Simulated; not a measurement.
# Heat capacity of GaN from its phonons

GaN in the cubic space group Fm3̄m, a = 4.179 Å. The phonons behind the curve were computed with LDA from force constants that density-functional perturbation theory gave on 4 × 4 × 4 wavevectors, at the computed lattice constants.

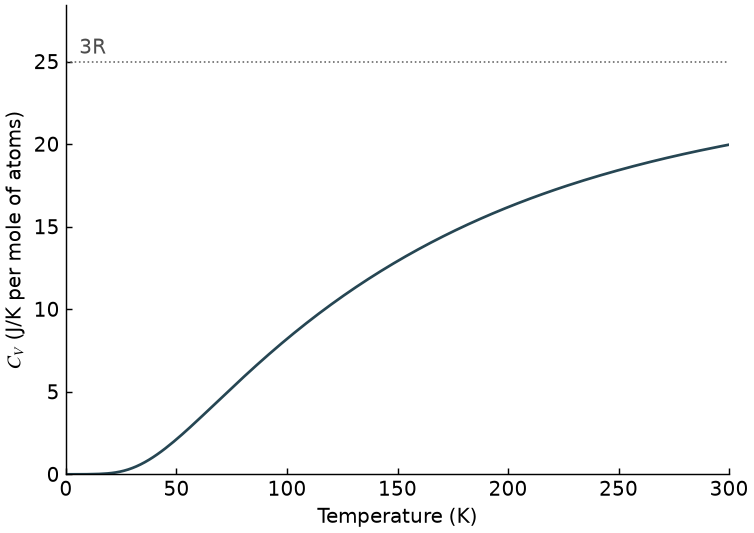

At 300 K the heat capacity is 20.0 J/K per mole of atoms, 80 % of the classical 3R = 24.9. Half of 3R is reached at 144 K. The highest phonon frequency is 661 cm⁻¹, which corresponds to 951 K: far below that temperature the stiffest modes are hardly excited. The calculation is harmonic and at constant volume, so a measured heat capacity at constant pressure lies somewhat higher at high temperature.

GaN normally takes another structure (P6₃mc).

Measured cost: 3.6 min on 4 threads of Arm Neoverse V1, shared host (DFPT phonons, LDA, GaN, 2 atoms, k-mesh 12×12×12, cutoff 1142.9 eV, q-mesh 4×4×4).
